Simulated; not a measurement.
## Run report: Zr$_{2}$N, single-point calculation

Zr$_{2}$N (P4₂/mnm, 6 atoms in the cell), computed with DFT r2SCAN, scalar-relativistic, plane waves, PAW, no spin polarisation.

The structure derives from a Materials Project entry. It belongs to a series of runs on one base structure; here: the database's cell and atoms. Figures and captions count atoms from 1; the log counts them from 0 in places.

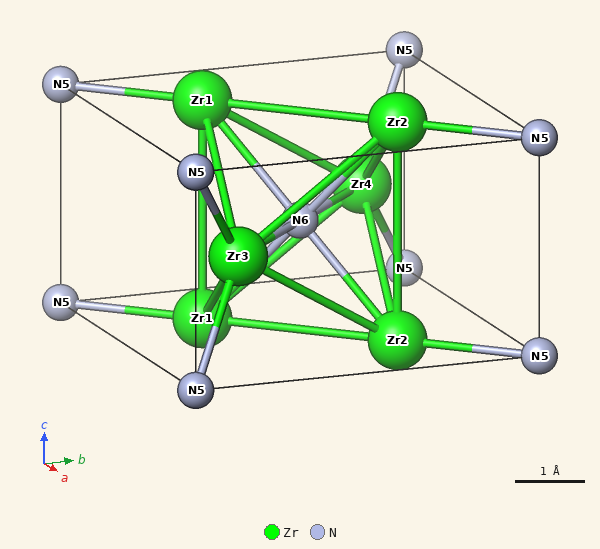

Figure 1. The input geometry (ball-and-stick view of the cell of the calculation, seen slightly off an axis; atoms are numbered from 1 in the order of the input). Near neighbours in the crystal (not all of them lie inside the picture): Zr has 3 N at 2.27 Å and 11 Zr at 3.12 to 3.31 Å; N has 6 Zr at 2.27 Å.

**Key numbers**

- outcome: converged
- space group (tolerance 0.01 Å): P4₂/mnm (136)
- electrons treated: 58
- free energy: −17558.0590 eV
- Fermi energy: 15.002 eV
- gap on the k-point mesh: none (metallic)
- pressure: −0.20 GPa
- largest force (length of the vector): 0.040 eV/Å
- hardware: 1 thread of Intel Xeon @ 2.90GHz (Ice Lake), 192 GiB of memory available, shared host
- wall time: 38 s
- peak memory: 0.73 GiB

**Input**
```yaml
crystal:
  lattice:
    - [5.41300273, 0.0, 0.0]
    - [0.0, 5.41300273, 0.0]
    - [0.0, 0.0, 3.30778919]
  atoms:
    - { symbol: Zr, position: [0.29612546, 0.29612546, 0.0] }
    - { symbol: Zr, position: [0.70387454, 0.70387454, 0.0] }
    - { symbol: Zr, position: [0.79612546, 0.20387454, 0.5] }
    - { symbol: Zr, position: [0.20387454, 0.79612546, 0.5] }
    - { symbol: "N", position: [0.0, 0.0, 0.0] }
    - { symbol: "N", position: [0.5, 0.5, 0.5] }
basis:
  ecutwfc: 500
kpoints:
  mp_grid: { grid: [8, 8, 10] }
hamiltonian:
  xc: r2scan
scf:
  occupations: { method: gaussian, width: 0.1 }
output:
  forces: true
  stress: true
  eigenvalues: true
  populations: true
```

Command:
```bash
dft run input.yaml --threads 1 --pin off --max-ram 2560MiB --backend cpu --events-out ev --progress --plain --runs-dir out
```

**What the program printed**
```
Engine: dft, x86_64-unknown-linux-gnu
Pseudopotentials: kind: paw
Pseudopotential: Zr, paw, valence charge 12, recommended cutoff 500 eV (meta_gga), Zr.paw
Pseudopotential: N, paw, valence charge 5, recommended cutoff 500 eV (meta_gga), N.paw
Functional definition: r2SCAN
  parameter k0 = 0.174
  parameter k1 = 0.065
  parameter a1 = 4.9479
  exchange = r2scan_x(k0 = k0, k1 = k1, a1 = a1)
  correlation = r2scan_c
Crystal: 6 atoms, lattice volume = 96.920 Å³
Basis set: ecut = 500 eV, 2457 PW (Γ), exchange–correlation on 160×160×100 points (64 copies of the dense FFT grid, shifted against one another)
Bands: 35, of which v1, the nominal top of the filled ones, is band 29 counted from 1 (28 counted from 0)
Symmetry: 16 space group operations
Space group: P42/mnm (ITA 136), of the structure as read, at distance tolerance 4.6e-5 Å
k-points: 90 of 640
Non-local potential: Zr, projectors of the file, l = 0: 3, l = 1: 2, l = 2: 2, l = 3: 2
Non-local potential: N, projectors of the file, l = 0: 2, l = 1: 2, l = 2: 1
PAW form: soft (Blöchl's): semilocal exchange-correlation on the pseudo side does not see the compensation charge
PAW frozen core: Zr, regenerated for the run's functional (the file was generated under x = pbe(κ = 0.804, μ = 0.2195149727645171), c = pbe(β = 0.06672455060314922))
PAW frozen core: N, regenerated for the run's functional (the file was generated under x = pbe(κ = 0.804, μ = 0.2195149727645171), c = pbe(β = 0.06672455060314922))
PAW one-centre angular grid: Zr, 590 points (default); XC on 160 Gauss nodes
PAW one-centre angular grid: N, 302 points (default); XC on 160 Gauss nodes
Initial density: superposition of atomic densities (neutral atoms: chi_scale 0, normalization atom), corrected by the library's trained network
Initial wavefunctions: pseudopotential atomic-orbital guess
Functional: x = r2scan, c = r2scan; τ floored in thin density (d = 2e-4 eV/Å³)
SCF iter   1: F=—  HF=-17557.892298 eV  |F-HF|=—  |Δ(HF+E_count)|=         —  Δρ=1.56e-2  dr2=3.06e-1  dr2_τ=2.73e-1  ethr=1.77e-3  ⟨swp⟩=5.0  Hψ=12755  notcnv=0  defer=1
preconditioner: auto → Kerker (q_TF=auto, 2.505 Å⁻¹)  [metal: Δε(μ)=0.035 eV  Ē_g=7.256 eV  σ=0.100 eV  W_gap=0.19  n_scr=22 (ndim 8)  ℏωp=19.2 eV  f_vac=0.000  D(μ)=2.19/eV (n_scr^D=10)]
SCF iter   2: F=—  HF=-17558.058405 eV  |F-HF|=—  |Δ(HF+E_count)|=   1.66e-1  Δρ=7.75e-3  dr2=5.62e-2  dr2_τ=5.22e-3  ethr=5.27e-4  ⟨swp⟩=2.0  Hψ=5482  notcnv=0  defer=100
SCF iter   3: F=—  HF=-17558.057789 eV  |F-HF|=—  |Δ(HF+E_count)|=   6.16e-4  Δρ=2.90e-3  dr2=6.29e-3  dr2_τ=3.83e-4  ethr=9.70e-5  ⟨swp⟩=2.1  Hψ=4215  notcnv=0  defer=100
SCF iter   4: F=—  HF=-17558.058963 eV  |F-HF|=—  |Δ(HF+E_count)|=   1.17e-3  Δρ=8.03e-4  dr2=7.37e-4  dr2_τ=4.72e-5  ethr=1.08e-5  ⟨swp⟩=2.3  Hψ=4589  notcnv=0  defer=100
SCF iter   5: F=—  HF=-17558.059026 eV  |F-HF|=—  |Δ(HF+E_count)|=   6.36e-5  Δρ=3.44e-4  dr2=1.74e-4  dr2_τ=9.61e-6  ethr=1.27e-6  ⟨swp⟩=2.0  Hψ=4224  notcnv=0  defer=100
SCF iter   6: F=—  HF=-17558.058992 eV  |F-HF|=—  |Δ(HF+E_count)|=   3.39e-5  Δρ=6.09e-5  dr2=6.83e-6  dr2_τ=6.28e-8  ethr=3.00e-7  ⟨swp⟩=2.0  Hψ=3964  notcnv=0  defer=100
SCF iter   7: F=—  HF=-17558.058989 eV  |F-HF|=—  |Δ(HF+E_count)|=   3.12e-6  Δρ=1.73e-5  dr2=4.50e-7  dr2_τ=1.41e-8  ethr=1.18e-8  ⟨swp⟩=2.0  Hψ=4773  notcnv=0  defer=100
SCF iter   8: F=-17558.058989 eV  HF=-17558.058989 eV  |F-HF|=1.03e-9  |Δ(HF+E_count)|=   3.63e-8  Δρ=1.45e-6  dr2=1.64e-9  dr2_τ=2.23e-10  ethr=1.72e-10  ⟨swp⟩=10.0  Hψ=12106  notcnv=0
SCF 1 converged in 8 iterations: F = -17558.058989 eV  dr2 = 1.64e-9
  greatest PAW one-centre occupation: 0.990 electrons in one spin orbital (limit 2), on the Zr atom at site 1 (counted from 0), in its partial waves of l = 1
```

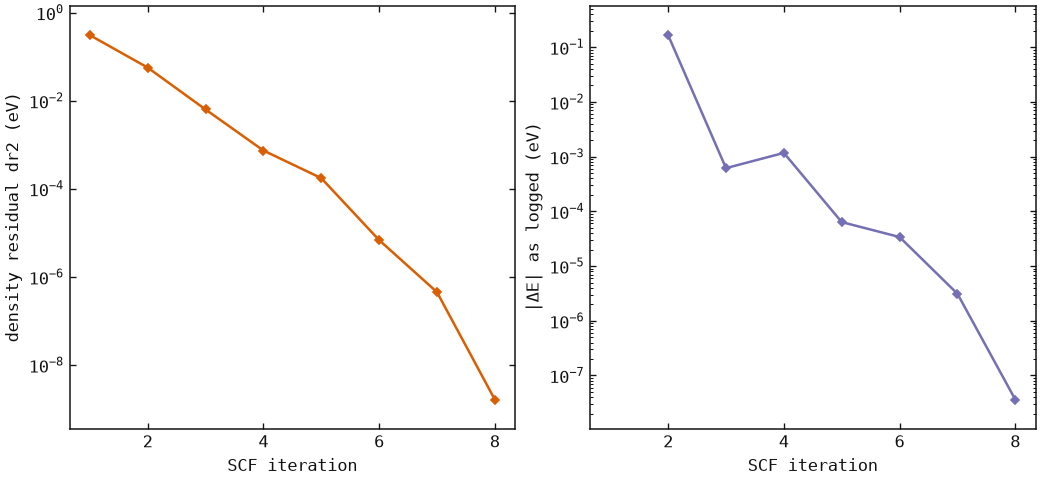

Figure 2. Convergence of the self-consistent field: density residual dr2 and size of the energy change against the SCF iteration. The residual falls at every step.

```
SCF converged after 8 iterations
Free energy (F): -17558.058989 eV
Harris-Foulkes:  -17558.058989 eV  (|F-HF|=1.03e-9)
Internal energy: -17558.048078 eV  (E = F + TS)
E sigma→0 (E₀):  -17558.053534 eV
Entropy (-TS):   -0.010911 eV (-1.819 meV/atom)
Fermi energy:    15.001814 eV
--- Per-component energies (eV) ---
  E_band       = -333.119165
  E_kinetic    = 1597.219477
  E_local      = -2735.755172  (includes V_loc(G=0)·N_el)
  E_nonlocal   = 403.108892
  E_hartree    = 860.541139
  E_xc         = -745.671196
  E_vxc        = -1017.866214  (∫ρ·V_xc dr)
  E_paw        = -12139.680224  (= ΣΔE_a)
  E_vpaw       = -360.170455  (= ΣTr[D̂ρ^β])
  E_aug_tail   = 0.000070  (compensation charges beyond the density's cutoff)
  E_vtau       = 59.261349  (kinetic-family band-sum trace: ∫τ·v_τ [+ j·A + Jᵃ·Aᵃ] dr)
  E_ewald      = -4797.092968
  E_core_change = -0.718096  (= ΣΔE_core)
  E_smearing   = -0.010911  (= −TS)
  E_closure    = -0.000000  (closes the sum)
  Σ components = -17558.058989   (vs F -17558.058989, Δ=0.00e0)
--- Forces (eV/Å), atoms counted from 1 ---
  atom   1  Zr     0.02826099     0.02826099     0.00000000
  atom   2  Zr    -0.02826099    -0.02826099     0.00000000
  atom   3  Zr     0.02826099    -0.02826099     0.00000000
  atom   4  Zr    -0.02826099     0.02826099     0.00000000
  atom   5  N      0.00000000     0.00000000     0.00000000
  atom   6  N      0.00000000     0.00000000     0.00000000
  max |Σ_I F_I| component: 3.47e-18 eV/Å
--- Stress (GPa, compression-positive) ---
        0.033030       0.000000       0.000000
        0.000000       0.033030       0.000000
        0.000000       0.000000      -0.680333
  P = ⅓ Tr σ = -0.2048 GPa (-2.048 kbar)
--- Band table (eV; the first three rows and the last of 90) ---
  k-point 0: bands = ["-35.4819", "-35.3363", "-35.3363", "-35.2754", "-13.7081", "-13.1111", "-13.0129", "-13.0129", "-12.7677", "-12.5801", "-12.4966", "-12.4966", "-12.3658", "-12.3603", "-12.3603", "-12.3312", "-1.3543", "0.1921", "8.8823", "8.8823", "9.5833", "10.6499", "10.6499", "10.9112", "11.4714", "12.9612", "15.1135", "15.7612", "15.8719", "16.0362", "16.0362", "16.4844", "16.5692", "16.5692", "17.4959"]
  k-point 1: bands = ["-35.4734", "-35.3328", "-35.3328", "-35.2768", "-13.6782", "-13.0888", "-12.9930", "-12.9930", "-12.8030", "-12.5991", "-12.5435", "-12.5435", "-12.4288", "-12.3693", "-12.3693", "-12.3465", "-1.2926", "0.1706", "9.0345", "9.0345", "9.4262", "10.6565", "10.6565", "11.1535", "11.3500", "13.1082", "14.9625", "15.2925", "15.2925", "15.4191", "16.1099", "16.7020", "17.2161", "17.2161", "17.6226"]
  k-point 2: bands = ["-35.4494", "-35.3236", "-35.3236", "-35.2818", "-13.5947", "-13.0248", "-12.9365", "-12.9365", "-12.8882", "-12.6749", "-12.6609", "-12.6609", "-12.5748", "-12.4006", "-12.4006", "-12.3921", "-1.1294", "0.0979", "9.1942", "9.4211", "9.4211", "10.6649", "10.6649", "11.0296", "11.6893", "13.4913", "14.4852", "14.4852", "14.6025", "14.8905", "16.4514", "17.3070", "17.6514", "17.6514", "17.8318"]
  k-point 89: bands = ["-35.3364", "-35.3364", "-35.3036", "-35.3036", "-13.5039", "-13.5039", "-13.2094", "-13.2094", "-12.6249", "-12.6249", "-12.6031", "-12.6031", "-12.6026", "-12.6026", "-12.4572", "-12.4572", "-0.5229", "-0.5229", "9.8079", "9.8079", "9.9934", "9.9934", "10.2821", "10.2821", "13.3568", "13.3568", "14.1955", "14.1955", "14.6142", "14.6142", "16.1804", "16.1804", "17.6849", "17.6849", "19.0443"]
--- Löwdin populations: 6 sites ---
  site symbol       q [e]
     0     Zr     11.5555
     1     Zr     11.5555
     2     Zr     11.5555
     3     Zr     11.5555
     4      N      5.6896
     5      N      5.6896
  spilling = 0.006873 (of n_electrons = 58.000000)
```

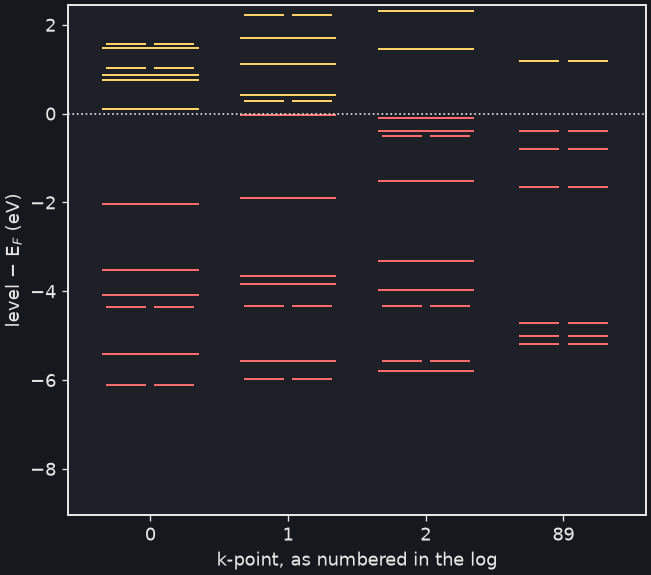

Figure 3. Kohn–Sham levels near the Fermi level (dotted) at the few k-points that the log prints; levels within 0.02 eV of each other stand side by side. The system is metallic on the full mesh.
